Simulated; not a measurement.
# MgI₂: absorption of a single sheet

A sheet of MgI₂, a = 4.201 Å in the plane. Its cell was built from a single layer of CdI₂, with all Cd replaced by Mg. The run used PBE, for independent particles, on a mesh of 15 × 15 × 1 k-points, with Gaussian lines of 0.17 eV full width. The curve is for a free sheet in a vacuum, with light falling on it at a right angle.

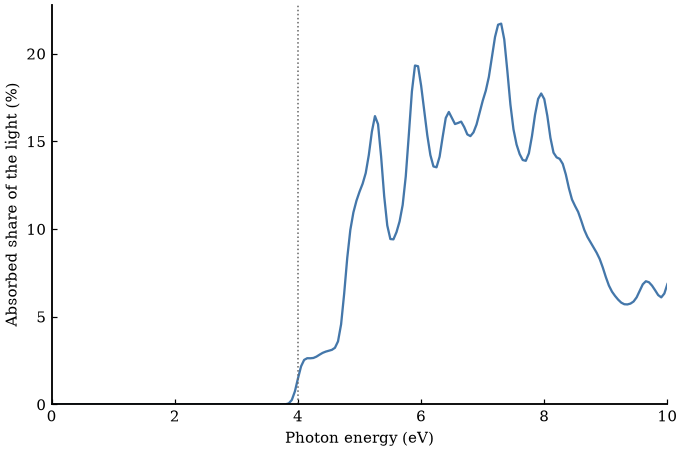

The dotted line marks the smallest vertical gap on the mesh, 3.99 eV. In the range drawn absorption is strongest at 7.3 eV, where the sheet takes up 21.7 % of the light. The first maximum lies at 5.3 eV with 16.5 %.

The attraction between electron and hole, which binds excitons especially strongly in sheets, is left out. Local fields are left out too. The smallest gap of all, 3.74 eV on the mesh, is indirect; the weak absorption that sets in there needs phonons and is missing here. PBE as a rule gives too small a gap, which the missing attraction, strong in sheets, offsets in part. Spin–orbit coupling, sizeable for I, isn't included. Whether the sheet is stable in this form isn't tested.

Unless a measurement is named, the values are calculated.

The run (SCF and optical response, PBE, MgI2, 3 atoms, k-mesh 7×7×1, cutoff 420 eV, dense mesh 15×15×1) took 13 s on 4 threads of AMD EPYC 9R45 (Zen 5), shared host.
